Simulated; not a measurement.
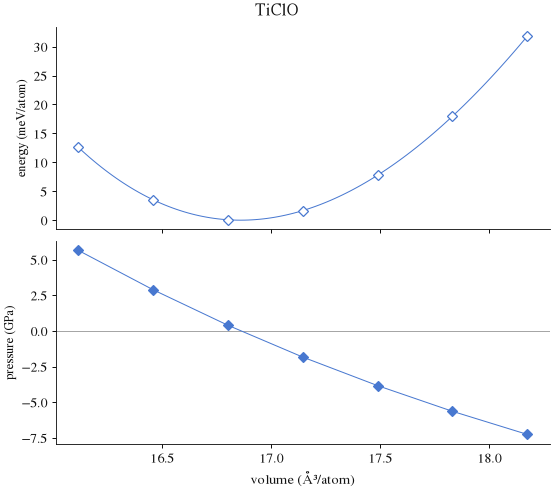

Plotted: energy and pressure against volume for TiClO, space group Pmmn (No. 59).

The given structure:
```
Ti Cl O
1.0
     3.38000    0.00000    0.00000
     0.00000    3.79000    0.00000
     0.00000    0.00000    8.03000
Ti Cl O
2 2 2
Direct
  0.50000 0.00000 0.87800
  0.00000 0.50000 0.12200
  0.00000 0.00000 0.68000
  0.50000 0.50000 0.32000
  0.00000 0.00000 0.06500
  0.50000 0.50000 0.93500
```

How it was computed, with an electronic-structure code: all-electron LAPW DFT, no spin polarisation; energies at scaled volumes of the given cell, shape and fractions fixed, counted from the fit's minimum, third-order Birch-Murnaghan fit. Level: PBEsol.

```json
{"setting": "k mesh", "value": "8×7×4"}
{"setting": "occupations", "value": "Fermi–Dirac"}
{"setting": "smearing width", "value": "0.05 eV"}
{"setting": "potentials", "value": "all electron LAPW, scalar relativistic"}
{"setting": "program settings", "value": "basis error eV/atom 0.001"}
```

**How stiff is the solid, and where is its volume at rest?**

A third-order Birch–Murnaghan fit gives V0 = 16.86 Å³/atom, B0 = 114 GPa and B′ = 4.3.

**Read off the course of the pressure.**

It falls from 5.64 GPa at volume 16.12 Å³/atom to −7.26 GPa at 18.17 Å³/atom, and changes sign near 16.86 Å³/atom.

Keep in mind: shape and atomic fractions are frozen while scaling, which makes layered, chain and framework solids too stiff.

The computed values:

| volume (Å³/atom) | energy (meV/atom) | pressure (GPa) |
| --- | --- | --- |
| 16.12 | 12.59 | 5.64 |
| 16.46 | 3.52 | 2.88 |
| 16.80 | 0.07 | 0.39 |
| 17.14 | 1.66 | −1.84 |
| 17.49 | 7.77 | −3.84 |
| 17.83 | 17.96 | −5.64 |
| 18.17 | 31.79 | −7.26 |

A run of the PBEsol equation of state behind this (6 atoms in its input) needed 5.4 min of wall time on 4 threads of Arm Neoverse V1. The host was shared, so the time is rough. The program was a development build.
